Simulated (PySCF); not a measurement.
**3-hydroxy-1-fluorobenzene: NMR shifts at several levels of theory**

How much do the NMR shifts of 3-hydroxy-1-fluorobenzene (`Oc1cccc(F)c1`) depend on the level of theory, and what does each level cost?

Computed with PySCF 2.14.0, with density-fitted response routines of our own, on a single molecule in the gas phase. Atoms count from 0, in the outputs and in this text.

**The experiment to reproduce.**

G. Saielli, R. Bini, A. Bagno, Computational 19F NMR. 2. Organic compounds, RSC Adv. 2014, ESI (exp. from Berger-Braun-Kalinowski 1994 and Everett 1995) reports: 19F shift of F6 against CFCl3 (phase not stated) -112.2 ppm.

The results are compared with them further down.

### Step 1. Starting geometry

13 atoms, charge 0, multiplicity 1; geometry from: GFN2-xTB.

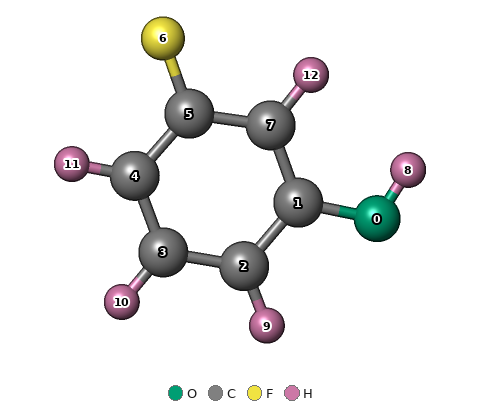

As it starts; oxygen teal, carbon grey, fluorine yellow, hydrogen pink, atoms numbered; sticks join atoms by distance.

### Step 2. Geometry optimisation at PBE0-D3(BJ)/def2-SVP

Job settings and geometry (Å):

```
{"job": {"xc": "PBE0", "basis": "def2-SVP", "d3": "d3bj", "grid": 1, "kind": "geom"}, "charge": 0, "multiplicity": 1}
O      2.477870    -0.315850     0.002532
C      1.130698    -0.165488     0.000442
C      0.338141    -1.311351     0.013651
C     -1.038138    -1.201733     0.012303
C     -1.652460     0.040215    -0.000977
C     -0.849617     1.163832    -0.015076
F     -1.425049     2.384921    -0.030046
C      0.530690     1.088254    -0.014648
H      2.909913     0.546997    -0.008322
H      0.823947    -2.273324     0.025960
H     -1.643574    -2.094634     0.021867
H     -2.724992     0.143438    -0.000512
H      1.118181     1.995210    -0.024901
```

Log:

```text
step   0  E = -405.97488025  max force = 0.016527
step   1  E = -405.97606479  max force = 0.002349
step   2  E = -405.97607065  max force = 0.001212
step   3  E = -405.97608304  max force = 0.000350
optimisation converged
```

Run time: 31 s. Hardware: 1 thread, shared host.

The steps of the relaxation:

```tsv
step	energy from step 0 (eV)	largest force component (eV/Å)
0	0.0000	0.8499
1	-0.0322	0.1208
2	-0.0324	0.0623
3	-0.0327	0.0180
```

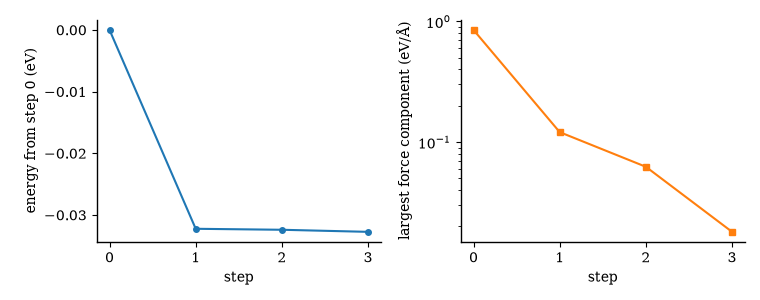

Energy and largest force along the relaxation.

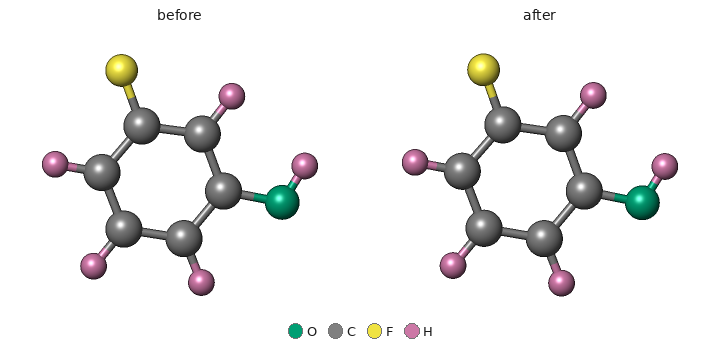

Before and after, at one scale.

Close pairs (by a distance rule), those that changed most:

```tsv
bond	before (Å)	after (Å)	change (Å)
C5–F6	1.350	1.332	-0.018
C3–H10	1.079	1.092	+0.013
C2–H9	1.078	1.091	+0.013
C4–H11	1.077	1.090	+0.013
C7–H12	1.081	1.093	+0.012
C3–C4	1.386	1.396	+0.010
C2–C3	1.381	1.390	+0.010
O0–C1	1.356	1.347	-0.008
```

The next job starts from the end point, and lists it.

```tsv
at the end point	value
point group (found at 0.08 Å tolerance)	Cs
rotational constants (GHz, main isotopes)	3.760, 1.801, 1.218
dipole moment (D)	0.97
```

### Step 3. Nuclear shieldings: PBE0/def2-SVP

Job settings and geometry (Å):

```
{"job": {"kind": "nmr", "xc": "PBE0", "basis": "def2-SVP", "pop": true}, "charge": 0, "multiplicity": 1}
O      2.367643    -0.232895    -0.002210
C      1.030675    -0.068642     0.008843
C      0.229300    -1.217101     0.023805
C     -1.154797    -1.087070     0.034607
C     -1.768084     0.166933     0.031345
C     -0.950536     1.288864     0.017322
F     -1.502709     2.501294     0.013250
C      0.436452     1.196988     0.006024
H      2.798307     0.628352    -0.011273
H      0.713283    -2.194600     0.026738
H     -1.775532    -1.985730     0.045771
H     -2.851906     0.285688     0.038930
H      1.031734     2.113124    -0.004884
```

Method: GIAO PBE0/def2-SVP NMR shielding, non-relativistic, gas phase.

Log:

```text
coarse grid: 11792 points
cycle   1  E = -405.8105895761  dE =  1.422e+00  |g| = 6.948e-01  |ddm| = 4.563e+00
cycle   2  E = -405.7448546620  dE =  6.573e-02  |g| = 9.214e-01  |ddm| = 1.601e+00
cycle   3  E = -405.8998855261  dE = -1.550e-01  |g| = 1.234e-01  |ddm| = 9.639e-01
cycle   4  E = -405.9034483283  dE = -3.563e-03  |g| = 3.800e-02  |ddm| = 1.758e-01
cycle   5  E = -405.9037831654  dE = -3.348e-04  |g| = 1.357e-02  |ddm| = 5.252e-02
cycle   6  E = -405.9038287447  dE = -4.558e-05  |g| = 3.686e-03  |ddm| = 1.983e-02
cycle   7  E = -405.9038320732  dE = -3.329e-06  |g| = 1.307e-03  |ddm| = 5.231e-03
final grid: 116920 points
cycle   8  E = -405.9654897027  dE = -2.387e-05  |g| = 9.110e-03  |ddm| = 3.679e-02
cycle   9  E = -405.9654688810  dE =  2.082e-05  |g| = 1.383e-02  |ddm| = 2.197e-02
cycle  10  E = -405.9655082005  dE = -3.932e-05  |g| = 8.876e-04  |ddm| = 1.358e-02
cycle  11  E = -405.9655083780  dE = -1.775e-07  |g| = 1.428e-04  |ddm| = 1.084e-03
cycle  12  E = -405.9655083814  dE = -3.416e-09  |g| = 6.700e-05  |ddm| = 2.813e-04
cycle  13  E = -405.9655083824  dE = -1.005e-09  |g| = 2.810e-05  |ddm| = 1.113e-04
cycle  14  E = -405.9655083826  dE = -2.174e-10  |g| = 5.171e-06  |ddm| = 3.826e-05
converged SCF energy = -405.9655083826

GIAO shielding tensors (ppm)
atom      isotropic    diamagn.    paramagn.     s11        s22        s33       span
  0 O      222.931     381.870    -158.939    169.273    247.598    251.922     82.649
  1 C       39.015     257.816    -218.801    -43.708     26.912    133.841    177.549
  2 C       85.817     251.274    -165.457      8.248     69.370    179.833    171.585
  3 C       64.039     252.686    -188.647    -35.369     41.808    185.678    221.047
  4 C       89.343     252.564    -163.221     13.744     73.598    180.686    166.942
  5 C       30.906     253.164    -222.258    -51.548     44.003    100.263    151.811
  6 F      304.335     469.847    -165.512    227.707    295.942    389.357    161.650
  7 C       95.396     256.042    -160.646     36.650     86.753    162.786    126.135
  8 H       27.827      31.443      -3.616     20.041     26.924     36.516     16.475
  9 H       24.840      31.514      -6.674     21.447     25.253     27.819      6.372
 10 H       24.242      30.101      -5.859     21.103     24.761     26.861      5.758
 11 H       25.006      30.451      -5.445     21.780     25.622     27.617      5.837
 12 H       25.427      33.107      -7.681     21.841     25.822     28.617      6.776
```

It took 13 s on 1 thread, shared host.

Shifts follow as δ = σ(reference) − σ, with reference shieldings (ppm) from runs at the same level and on the same kind of geometry: 1H TMS 31.34, 13C TMS 193.7, 19F CFCl3 214.6, 17O H2O 343.0. The references are single molecules in the gas phase, so shifts against H2O, NH3, PH3, H3PO4 or CFCl3 are not on the usual liquid scales and can be off by tens of ppm.

```tsv
atoms	environment	σ (ppm)	δ (ppm)	measured
C5	aromatic carbon bearing fluorine	30.9	162.8	–
C1	aromatic carbon bearing oxygen	39.0	154.7	–
C3	aromatic CH	64.0	129.7	–
C2	aromatic CH	85.8	107.9	–
C4	aromatic CH	89.3	104.4	–
C7	aromatic CH	95.4	98.3	–
H10	hydrogen on an aromatic CH	24.24	7.10	–
H9	hydrogen on an aromatic CH	24.84	6.50	–
H11	hydrogen on an aromatic CH	25.01	6.34	–
H12	hydrogen on an aromatic CH	25.43	5.92	–
H8	hydrogen on a phenol-type oxygen	27.83	3.51	–
O0	phenol-type oxygen	222.9	120.1	–
F6	aryl fluorine	304.3	-89.7	-112.2
```

Measured data from: G. Saielli, R. Bini, A. Bagno, Computational 19F NMR. 2. Organic compounds, RSC Adv. 2014, ESI (exp. from Berger-Braun-Kalinowski 1994 and Everett 1995), against CFCl3.

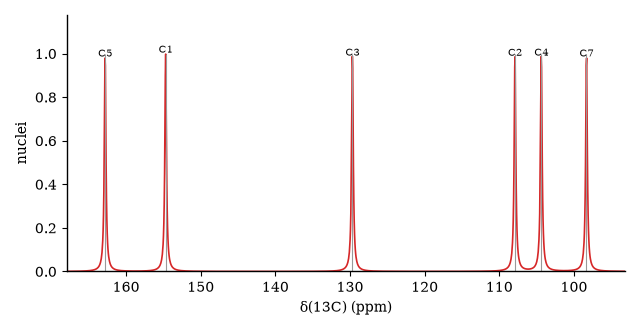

13C lines at the computed shifts, without couplings. Lines are broadened to a width of 0.26 ppm (Lorentzian).

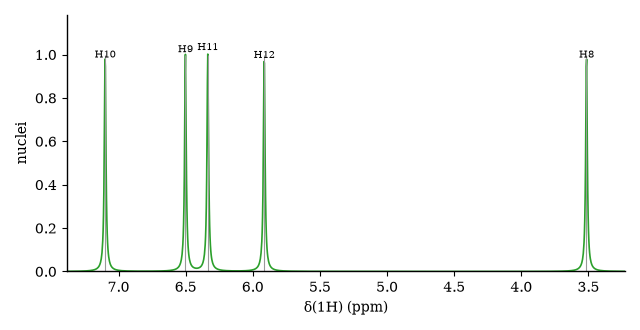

1H lines at the computed shifts, without couplings. Lines are broadened to a width of 0.01 ppm (Lorentzian).

The run also stored atomic charges by several schemes (e):

```tsv
atoms	Mulliken	IAO	Hirshfeld	ESP fit
O0	-0.21	-0.45	-0.17	-0.55
C1	0.15	0.23	0.08	0.52
C2	-0.04	-0.20	-0.08	-0.40
C3	-0.02	-0.12	-0.04	-0.01
C4	-0.09	-0.22	-0.09	-0.42
C5	0.27	0.31	0.09	0.49
F6	-0.21	-0.26	-0.08	-0.20
C7	-0.14	-0.27	-0.11	-0.59
```

Hirshfeld charges:

O0 -0.17; C1 0.08; C2 -0.08; C3 -0.04; C4 -0.09; C5 0.09; F6 -0.08; C7 -0.11; H8 0.19; H9 0.05; H10 0.05; H11 0.05; H12 0.05

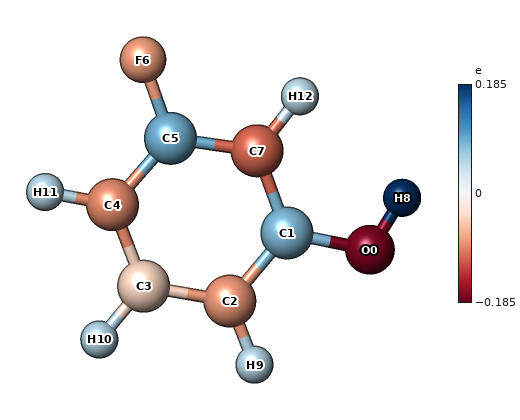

Hirshfeld charges, as colours on the atoms.

Mayer bond orders: O0–C1 1.18, C1–C2 1.35, C2–C3 1.41, C3–C4 1.35, C4–C5 1.39, C5–F6 1.05, C5–C7 1.36, C7–C1 1.30.

### Step 4. Shielding tensors: PBE0/def2-TZVP

Settings changed since step 3:

```diff
@@ -1,2 +1,2 @@
-{"job": {"kind": "nmr", "xc": "PBE0", "basis": "def2-SVP", "pop": true}, "charge": 0, "multiplicity": 1}
+{"job": {"kind": "nmr", "xc": "PBE0", "basis": "def2-TZVP", "pop": true}, "charge": 0, "multiplicity": 1}
 O      2.367643    -0.232895    -0.002210
```

With the program's defaults for keys left out, this is: GIAO PBE0/def2-TZVP NMR shielding, non-relativistic, gas phase.

Log:

```text
coarse grid: 11792 points
cycle   1  E = -406.3383530133  dE =  1.484e+00  |g| = 7.195e-01  |ddm| = 5.904e+00
cycle   2  E = -406.2664430943  dE =  7.191e-02  |g| = 9.757e-01  |ddm| = 2.791e+00
cycle   3  E = -406.4285952972  dE = -1.622e-01  |g| = 1.347e-01  |ddm| = 1.982e+00
cycle   4  E = -406.4324771506  dE = -3.882e-03  |g| = 4.743e-02  |ddm| = 1.745e-01
cycle   5  E = -406.4329941817  dE = -5.170e-04  |g| = 1.427e-02  |ddm| = 4.708e-02
cycle   6  E = -406.4330395957  dE = -4.541e-05  |g| = 4.712e-03  |ddm| = 1.363e-02
cycle   7  E = -406.4330451600  dE = -5.564e-06  |g| = 1.195e-03  |ddm| = 5.283e-03
final grid: 116920 points
cycle   8  E = -406.4202952233  dE = -7.283e-05  |g| = 8.643e-03  |ddm| = 1.114e-01
cycle   9  E = -406.4202779550  dE =  1.727e-05  |g| = 1.284e-02  |ddm| = 1.949e-02
cycle  10  E = -406.4203104758  dE = -3.252e-05  |g| = 1.235e-03  |ddm| = 1.463e-02
cycle  11  E = -406.4203107233  dE = -2.475e-07  |g| = 3.020e-04  |ddm| = 2.455e-03
cycle  12  E = -406.4203107419  dE = -1.860e-08  |g| = 8.704e-05  |ddm| = 4.242e-04
cycle  13  E = -406.4203107432  dE = -1.267e-09  |g| = 5.066e-05  |ddm| = 1.266e-04
cycle  14  E = -406.4203107439  dE = -7.007e-10  |g| = 4.668e-06  |ddm| = 5.114e-05
converged SCF energy = -406.4203107439

GIAO shielding tensors (ppm)
atom      isotropic    diamagn.    paramagn.     s11        s22        s33       span
  0 O      209.472     384.864    -175.392    155.384    225.283    247.749     92.365
  1 C       22.274     248.634    -226.360    -65.721     11.789    120.756    186.477
  2 C       72.744     255.405    -182.661    -11.454     60.407    169.279    180.733
  3 C       49.993     254.562    -204.569    -58.430     32.326    176.082    234.512
  4 C       76.528     256.925    -180.397     -4.682     64.576    169.690    174.371
  5 C       14.773     243.842    -229.069    -73.382     30.826     86.876    160.258
  6 F      290.731     472.149    -181.418    211.762    292.627    367.805    156.043
  7 C       82.753     259.153    -176.401     20.373     77.216    150.668    130.295
  8 H       27.766      29.696      -1.930     20.010     27.165     36.123     16.114
  9 H       24.697      30.907      -6.210     21.720     24.490     27.882      6.162
 10 H       24.054      29.577      -5.523     21.121     24.028     27.014      5.893
 11 H       24.829      30.252      -5.423     21.949     24.935     27.604      5.655
 12 H       25.264      32.887      -7.623     22.348     24.717     28.727      6.379
```

Wall time 44 s (1 thread, shared host).

Key values: δ C5 171.9, C1 164.4, C3 136.7, C2 113.9, H10 7.43, H9 6.78 ppm.

(Part 1 of 2 ends here.)
